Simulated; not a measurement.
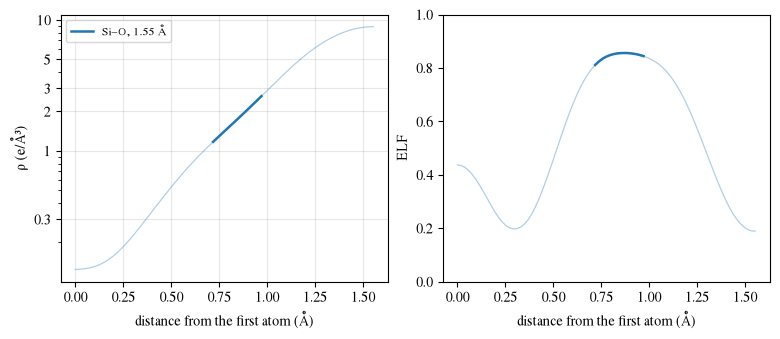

SiO2. Valence pseudo-density and ELF along straight lines between neighbouring atoms. Thin, pale parts lie inside the atomic spheres.

Space group P3₁21; a point of a scan over the structure, not its minimum; not relaxed (largest force 1.7 eV/Å); computed pressure about 31 GPa in this cell; PAW files of the earlier set (soft_1).

All numbers below come from an electronic-structure code, DFT PBEsol, scalar-relativistic, plane waves, PAW.

In a PAW calculation such maps are meaningful between the atoms, not at the nuclei.

```yaml
crystal:
  lattice:
    - [4.74432, 0.00000, 0.00000]
    - [-2.37216, 4.10870, 0.00000]
    - [0.00000, 0.00000, 5.21588]
  atoms:
    - { symbol: Si, position: [0.47057, 0.00000, 0.33333] }
    - { symbol: Si, position: [0.00000, 0.47057, 0.66667] }
    - { symbol: Si, position: [0.52943, 0.52943, 0.00000] }
    - { symbol: O, position: [0.41263, 0.26664, 0.21425] }
    - { symbol: O, position: [0.73336, 0.14600, 0.54758] }
    - { symbol: O, position: [0.85400, 0.58737, 0.88092] }
    - { symbol: O, position: [0.26664, 0.41263, 0.78575] }
    - { symbol: O, position: [0.14600, 0.73336, 0.45242] }
    - { symbol: O, position: [0.58737, 0.85400, 0.11908] }
```

> What can be read from the curves?

Si–O (1.55 Å): ρ at the midpoint is about 1.4 e/Å³; the ELF peaks at about 0.85 between the atoms, as expected for a short, strongly polar bond.

Run time: the PBEsol single point behind this (9 atoms in its input) took 19 s of wall time on 2 threads of Arm Neoverse N1, with a peak memory of 0.4 GiB. Command: `dft run input.yaml --threads 2 --pin off --max-ram 4096MiB --backend cpu --events-out ev --progress --plain --runs-dir out`. The host was shared, so the time is rough. The program was a development build.
